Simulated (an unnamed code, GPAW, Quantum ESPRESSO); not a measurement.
# Simulated XPS, UPS and emission spectra of TiS2, part 6 of 8

Wanted: projected DOS of TiS2, weighted into photoemission and X-ray emission spectra, at several levels of theory.

unnamed code, Quantum ESPRESSO 7.5 and GPAW 26.7.0; DFT, PBEsol, plane-wave PAW, default files, scalar-relativistic (the session's first sound run).

So far. Step 4 (With LDA): Of the bands kept, 6 cross the Fermi level on this path. Step 5 (Quantum ESPRESSO: self-consistent run): The run ends at a pressure of -3.04 GPa, with forces up to 0.27 eV/Å.

## 8. Quantum ESPRESSO: bands

Level of this step: DFT, PBEsol, plane waves, ultrasoft GBRV pseudopotentials, scalar-relativistic (Quantum ESPRESSO).

The bands are solved at chosen points on the fixed potential.

bands.in reads:

```
&control
  calculation = 'bands'
  prefix = 'pes'
  outdir = './tmp'
  pseudo_dir = './pp'
  verbosity = 'high'
/
&system
  ibrav = 0
  nat = 9
  ntyp = 2
  ecutwfc = 40.0
  ecutrho = 200.0
  occupations = 'smearing'
  nbnd = 58
  smearing = 'fd'
  degauss = 0.00367
/
&electrons
  conv_thr = 5.4e-08
  mixing_beta = 0.5
  electron_maxstep = 120
  diago_full_acc = .true.
/
ATOMIC_SPECIES
Ti 47.8670 ti_pbesol_v1.4.uspp.F.UPF
S 32.0600 s_pbesol_v1.4.uspp.F.UPF
CELL_PARAMETERS angstrom
 3.420530109 0.000000000 0.000000000
 -1.710265054 2.962265969 0.000000000
 0.000000000 0.000000000 20.182872000
ATOMIC_POSITIONS crystal
Ti 0.000000000 0.000000000 0.145561000
Ti 0.000000000 0.000000000 0.854439000
Ti 0.000000000 0.000000000 0.500000000
S 0.666666667 0.333333333 0.429805000
S 0.666666667 0.333333333 0.075568000
S 0.666666667 0.333333333 0.784249000
S 0.333333333 0.666666667 0.215751000
S 0.333333333 0.666666667 0.924432000
S 0.333333333 0.666666667 0.570195000
K_POINTS crystal
93
 0.00000000 0.00000000 0.00000000 1
 0.05000000 0.00000000 0.00000000 1
 0.10000000 0.00000000 0.00000000 1
 0.15000000 0.00000000 0.00000000 1
 0.20000000 0.00000000 0.00000000 1
 0.25000000 0.00000000 0.00000000 1
 ! [... 85 more points ...]
 0.33333300 0.33333300 0.05000000 1
 0.33333300 0.33333300 0.00000000 1
```

Command:

```
$ OMP_NUM_THREADS=1 mpirun -n 4 pw.x -nk 4 -in bands.in > bands.out
```

Log:

```text
[banner, memory and clock lines left out]
Program PWSCF v.7.5 starts

          URL

     Atomic positions and unit cell read from directory:
     ./tmp/pes.save/

     Message from routine setup:
     using ibrav=0 with symmetry is DISCOURAGED, use correct ibrav instead

     G-vector sticks info

     bravais-lattice index     =            0
     lattice parameter (alat)  =       6.4639  a.u.
     unit-cell volume          =    1380.0570 (a.u.)^3
     number of atoms/cell      =            9
     number of atomic types    =            2
     number of electrons       =        72.00
     number of Kohn-Sham states=           58
     kinetic-energy cutoff     =      40.0000  Ry
     charge density cutoff     =     200.0000  Ry
     Exchange-correlation= SLA  PW   PSX  PSC
                           (   1   4  10   8   0   0   0)

     celldm(1)=   6.463865  celldm(2)=   0.000000  celldm(3)=   0.000000
     celldm(4)=   0.000000  celldm(5)=   0.000000  celldm(6)=   0.000000

     crystal axes: (cart. coord. in units of alat)
               a(1) = (   1.000000   0.000000   0.000000 )
               a(2) = (  -0.500000   0.866025   0.000000 )
               a(3) = (   0.000000   0.000000   5.900510 )

     reciprocal axes: (cart. coord. in units 2 pi/alat)
               b(1) = (  1.000000  0.577350 -0.000000 )
               b(2) = (  0.000000  1.154701  0.000000 )
               b(3) = (  0.000000 -0.000000  0.169477 )

     PseudoPot. # 1 for Ti read from file:
     ./pp/ti_pbesol_v1.4.uspp.F.UPF
     Pseudo is Ultrasoft + core correction, Zval = 12.0
     Generated by new atomic code, or converted to UPF format
     Using radial grid of  851 points,  6 beta functions with:
                l(1) =   0
                l(2) =   0
                l(3) =   1
                l(4) =   1
                l(5) =   2
                l(6) =   2
     Q(r) pseudized with  6 coefficients,  rinner =    1.000   1.000   1.000
                                                       1.000   1.000

     PseudoPot. # 2 for S  read from file:
     ./pp/s_pbesol_v1.4.uspp.F.UPF
     Pseudo is Ultrasoft + core correction, Zval =  6.0
     Generated by new atomic code, or converted to UPF format
     Using radial grid of  907 points,  6 beta functions with:
                l(1) =   0
                l(2) =   0
                l(3) =   1
                l(4) =   1
                l(5) =   2
                l(6) =   2
     Q(r) pseudized with  8 coefficients,  rinner =    1.300   1.300   1.300
                                                       1.300   1.300

     atomic species   valence    mass     pseudopotential
     Ti               12.00    47.86700     Ti( 1.00)
     S                 6.00    32.06000     S ( 1.00)

     12 Sym. Ops., with inversion, found

                                    s                        frac. trans.

      isym =  1     identity

 cryst.   s( 1) = (     1          0          0      )
                  (     0          1          0      )
                  (     0          0          1      )

 cart.    s( 1) = (  1.0000000  0.0000000  0.0000000 )
                  (  0.0000000  1.0000000  0.0000000 )
                  (  0.0000000  0.0000000  1.0000000 )

      isym =  2     180 deg rotation - cart. axis [1,0,0]

 cryst.   s( 2) = (     1          0          0      )
                  (    -1         -1          0      )
                  (     0          0         -1      )

 cart.    s( 2) = (  1.0000000 -0.0000000  0.0000000 )
                  (  0.0000000 -1.0000000  0.0000000 )
                  (  0.0000000  0.0000000 -1.0000000 )

      isym =  3     120 deg rotation - cryst. axis [0,0,1]

 cryst.   s( 3) = (     0          1          0      )
                  (    -1         -1          0      )
                  (     0          0          1      )

 cart.    s( 3) = ( -0.5000000 -0.8660254  0.0000000 )
                  (  0.8660254 -0.5000000  0.0000000 )
                  (  0.0000000  0.0000000  1.0000000 )

      isym =  4     120 deg rotation - cryst. axis [0,0,-1]

 cryst.   s( 4) = (    -1         -1          0      )
                  (     1          0          0      )
                  (     0          0          1      )

 cart.    s( 4) = ( -0.5000000  0.8660254  0.0000000 )
                  ( -0.8660254 -0.5000000  0.0000000 )
                  (  0.0000000  0.0000000  1.0000000 )

      isym =  5     180 deg rotation - cryst. axis [0,1,0]

 cryst.   s( 5) = (    -1         -1          0      )
[...]
cart.    s( 5) = ( -0.5000000 -0.8660254  0.0000000 )
[...]
isym =  6     180 deg rotation - cryst. axis [1,1,0]

 cryst.   s( 6) = (     0          1          0      )
[...]
cart.    s( 6) = ( -0.5000000  0.8660254  0.0000000 )
[...]
isym =  7     inversion

 cryst.   s( 7) = (    -1          0          0      )
[...]
cart.    s( 7) = ( -1.0000000 -0.0000000  0.0000000 )
[...]
isym =  8     inv. 180 deg rotation - cart. axis [1,0,0]

 cryst.   s( 8) = (    -1          0          0      )
[...]
cart.    s( 8) = ( -1.0000000  0.0000000  0.0000000 )
[...]
isym =  9     inv. 120 deg rotation - cryst. axis [0,0,1]

 cryst.   s( 9) = (     0         -1          0      )
[...]
cart.    s( 9) = (  0.5000000  0.8660254  0.0000000 )
[...]
isym = 10     inv. 120 deg rotation - cryst. axis [0,0,-1]

 cryst.   s(10) = (     1          1          0      )
[...]
cart.    s(10) = (  0.5000000 -0.8660254  0.0000000 )
[...]
isym = 11     inv. 180 deg rotation - cryst. axis [0,1,0]

 cryst.   s(11) = (     1          1          0      )
                  (     0         -1          0      )
                  (     0          0          1      )

 cart.    s(11) = (  0.5000000  0.8660254  0.0000000 )
                  (  0.8660254 -0.5000000  0.0000000 )
                  (  0.0000000  0.0000000  1.0000000 )

      isym = 12     inv. 180 deg rotation - cryst. axis [1,1,0]

 cryst.   s(12) = (     0         -1          0      )
                  (    -1          0          0      )
                  (     0          0          1      )

 cart.    s(12) = (  0.5000000 -0.8660254  0.0000000 )
                  ( -0.8660254 -0.5000000  0.0000000 )
                  (  0.0000000  0.0000000  1.0000000 )

   Cartesian axes

     site n.     atom                  positions (alat units)
         1        Ti     tau(   1) = (   0.0000000   0.0000000   0.8588841  )
[...]
k(   12) = (   0.4833333   0.3175426   0.0000000), wk =   0.0215054
        k(   13) = (   0.4666666   0.3464100   0.0000000), wk =   0.0215054
        k(   14) = (   0.4499999   0.3752775   0.0000000), wk =   0.0215054
        k(   15) = (   0.4333332   0.4041450   0.0000000), wk =   0.0215054
        k(   16) = (   0.4166665   0.4330124   0.0000000), wk =   0.0215054
[...]
cryst. coord.
[...]
k(   86) = (   0.3333330   0.3333330   0.3500000), wk =   0.0215054
        k(   87) = (   0.3333330   0.3333330   0.3000000), wk =   0.0215054
        k(   88) = (   0.3333330   0.3333330   0.2500000), wk =   0.0215054
        k(   89) = (   0.3333330   0.3333330   0.2000000), wk =   0.0215054
        k(   90) = (   0.3333330   0.3333330   0.1500000), wk =   0.0215054
        k(   91) = (   0.3333330   0.3333330   0.1000000), wk =   0.0215054
        k(   92) = (   0.3333330   0.3333330   0.0500000), wk =   0.0215054
        k(   93) = (   0.3333330   0.3333330   0.0000000), wk =   0.0215054

     Dense  grid:    66165 G-vectors     FFT dimensions: (  30,  30, 180)

     Smooth grid:    46995 G-vectors     FFT dimensions: (  27,  27, 160)

     Check: negative core charge=   -0.000003

     The potential is recalculated from file :
     ./tmp/pes.save/charge-density

     negative rho (up, down):  4.120E-03 0.000E+00
     Starting wfcs are   54 randomized atomic wfcs +    4 random wfcs

     Band Structure Calculation
     Davidson diagonalization with overlap

     Computing kpt #:     1  of    24 on this pool

     Computing kpt #:     2  of    24 on this pool

     Computing kpt #:     3  of    24 on this pool

     Computing kpt #:     4  of    24 on this pool

     Computing kpt #:     5  of    24 on this pool

     Computing kpt #:     6  of    24 on this pool

     Computing kpt #:     7  of    24 on this pool

     Computing kpt #:     8  of    24 on this pool

     Computing kpt #:     9  of    24 on this pool

     Computing kpt #:    10  of    24 on this pool

     Computing kpt #:    11  of    24 on this pool

     Computing kpt #:    12  of    24 on this pool

     Computing kpt #:    13  of    24 on this pool

     Computing kpt #:    14  of    24 on this pool

     Computing kpt #:    15  of    24 on this pool

     Computing kpt #:    16  of    24 on this pool
     c_bands:  1 eigenvalues not converged

     Computing kpt #:    17  of    24 on this pool

     Computing kpt #:    18  of    24 on this pool

     Computing kpt #:    19  of    24 on this pool

     Computing kpt #:    20  of    24 on this pool

     Computing kpt #:    21  of    24 on this pool

     Computing kpt #:    22  of    24 on this pool

     Computing kpt #:    23  of    24 on this pool

     Computing kpt #:    24  of    24 on this pool

     ethr =  7.50E-11,  avg # of iterations = 66.0

     End of band structure calculation

          k = 0.0000 0.0000 0.0000 (  5957 PWs)   bands (ev):

   -51.8558 -51.8374 -51.8374 -28.1930 -28.1742 -28.1742 -28.1395 -28.1395
   -28.1233 -28.1233 -28.1233 -28.1233  -8.0039  -7.9142  -7.8675  -6.7815
    -6.6753  -6.5795   0.6471   1.0183   1.2747   2.8073   2.8073   2.8217
     2.8217   2.8228   2.8228   3.7814   4.1547   4.8360   5.5715   5.5715
     5.6096   5.6096   5.6292   5.6292   6.0135   6.0135   6.0202   6.0202
     6.0263   6.0263   6.5379   6.7364   6.9034   9.1845   9.1845   9.2311
     9.2311   9.2891   9.2891  11.2691  11.5716  11.7351  11.8499  12.1439
    12.7124  13.8902

          k = 0.0500 0.0289 0.0000 (  5963 PWs)   bands (ev):

   -51.8555 -51.8371 -51.8371 -28.1924 -28.1736 -28.1736 -28.1427 -28.1403
   -28.1265 -28.1265 -28.1240 -28.1240  -7.9745  -7.8850  -7.8384  -6.7710
    -6.6661  -6.5714   0.6809   1.0512   1.3045   2.6890   2.7193   2.7338
     2.8176   2.8332   2.8341   3.9047   4.2425   4.8837   5.2480   5.2832
     5.3062   5.3762   5.4099   5.4316   6.1373   6.1402   6.1500   6.2067
     6.2081   6.2218   6.5987   6.8001   6.9711   9.0668   9.1063   9.1555
     9.1642   9.2039   9.2653  11.3610  11.6983  11.9162  12.0247  12.2778
    12.8395  13.9751

          k = 0.1000 0.0577 0.0000 (  5939 PWs)   bands (ev):

   -51.8547 -51.8362 -51.8362 -28.1906 -28.1718 -28.1718 -28.1519 -28.1423
   -28.1357 -28.1357 -28.1261 -28.1261  -7.8879  -7.7989  -7.7529  -6.7402
[...]
13.1795  14.1719

          k = 0.1500 0.0866 0.0000 (  5929 PWs)   bands (ev):

[...]
13.5543  14.2272

          k = 0.2000 0.1155 0.0000 (  5925 PWs)   bands (ev):

[...]
13.6972  14.1416

          k = 0.2500 0.1443 0.0000 (  5915 PWs)   bands (ev):

[...]
13.6540  13.8374

          k = 0.3000 0.1732 0.0000 (  5911 PWs)   bands (ev):

[...]
13.4695  13.4931

          k = 0.3500 0.2021 0.0000 (  5891 PWs)   bands (ev):

[...]
13.2072  13.3761

          k = 0.4000 0.2309 0.0000 (  5884 PWs)   bands (ev):

[...]
12.7996  13.4147

          k = 0.4500 0.2598 0.0000 (  5872 PWs)   bands (ev):

[...]
12.5080  13.2977

          k = 0.5000 0.2887 0.0000 (  5862 PWs)   bands (ev):

[...]
12.3946  13.2363

          k = 0.4833 0.3175 0.0000 (  5862 PWs)   bands (ev):

[...]
12.4260  13.2806

          k = 0.4667 0.3464 0.0000 (  5864 PWs)   bands (ev):

[...]
12.5127  13.4121

          k = 0.4500 0.3753 0.0000 (  5866 PWs)   bands (ev):

[...]
12.7404  13.6214

          k = 0.4333 0.4041 0.0000 (  5874 PWs)   bands (ev):

[...]
k = 0.4167 0.4330 0.0000 (  5870 PWs)   bands (ev):

[...]
13.5226  13.7655

          k = 0.1500 0.0866 0.0847 (  5940 PWs)   bands (ev):

[...]
13.6170  14.2025

          k = 0.2000 0.1155 0.0847 (  5930 PWs)   bands (ev):

[...]
13.6663  14.2275

          k = 0.2500 0.1443 0.0847 (  5928 PWs)   bands (ev):

[...]
13.7019  13.7852

          k = 0.3000 0.1732 0.0847 (  5916 PWs)   bands (ev):

[...]
13.3857  13.4683

          k = 0.3500 0.2021 0.0847 (  5890 PWs)   bands (ev):

[...]
13.2573  13.4434

          k = 0.4000 0.2309 0.0847 (  5882 PWs)   bands (ev):

[...]
12.8541  13.3697

          k = 0.4500 0.2598 0.0847 (  5850 PWs)   bands (ev):

[...]
7.0618   7.0670   7.4161   7.4216   7.4541   9.1147   9.1972   9.2876
     9.3622   9.5357   9.6558  11.4130  11.6439  11.8496  12.1009  12.3533
    12.5735  13.2048

          k = 0.5000 0.2887 0.0847 (  5828 PWs)   bands (ev):

   -51.8440 -51.8255 -51.8255 -28.2672 -28.2515 -28.2515 -28.1687 -28.1676
   -28.1526 -28.1526 -28.1487 -28.1487  -6.4948  -6.4442  -6.4337  -6.2720
    -6.2447  -6.2276   0.3219   0.3604   0.3693   1.3719   1.5424   1.6549
     2.7433   2.7550   2.7724   2.8410   2.8800   2.9041   3.4273   3.6708
     3.9629   4.1245   4.1893   4.2345   5.5884   5.6555   5.7242   7.0483
     7.0588   7.0603   7.4208   7.4280   7.4402   9.1266   9.2106   9.3018
[... further rows ...]
```

The electronic bands at the labelled points (eV, zero at the Fermi level; # counts the bands kept):

```csv
point,#21,#22,#23,#24,#25,#26,#27,#28
Γ,0.04,0.04,0.06,0.06,0.44,0.44,0.45,0.45
M,-1.62,-1.45,-1.38,-1.34,0.03,0.07,0.16,1.48
K,-2.35,-2.35,-2.27,-2.27,1.10,1.10,1.11,1.55
Γ,0.04,0.04,0.06,0.06,0.44,0.44,0.45,0.45
A,0.04,0.04,0.06,0.06,0.44,0.44,0.45,0.45
L,-1.61,-1.45,-1.38,-1.33,0.02,0.09,0.15,1.48
H,-2.36,-2.36,-2.27,-2.27,1.10,1.10,1.11,1.55
A,0.04,0.04,0.06,0.06,0.44,0.44,0.45,0.45
jump to L,-1.61,-1.45,-1.38,-1.33,0.02,0.09,0.15,1.48
M,-1.62,-1.45,-1.38,-1.34,0.03,0.07,0.16,1.48
jump to H,-2.36,-2.36,-2.27,-2.27,1.10,1.10,1.11,1.55
K,-2.35,-2.35,-2.27,-2.27,1.10,1.10,1.11,1.55
```

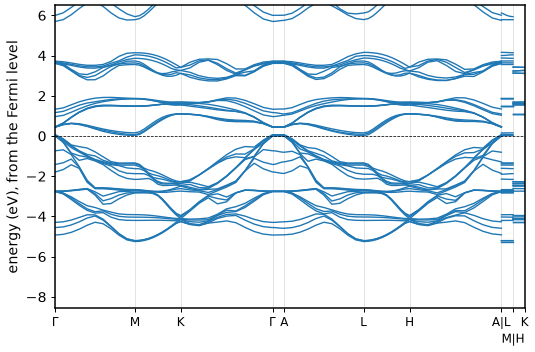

Electronic bands along the path.

Of the bands kept, 6 cross the Fermi level on this path.

[end of part 6 of 8]

[Logs are printed without paths, hosts, clocks, repeated set-up lines and the standing remarks that a program may print on its own settings, such as how far it seeks lower states.]

[Hosts, paths, dates, database ids (printed as entryN), source tags and the programs' standing remarks are cut or masked in the printed files.]

[Maps of the electrostatic potential energy from the unnamed code leave out the sawtooth potential of an applied field or a dipole correction, so their vacuum need not be flat; work functions include it.]

[Peak lists hold at most the 14 tallest peaks of each spectrum; further lines can be left out.]
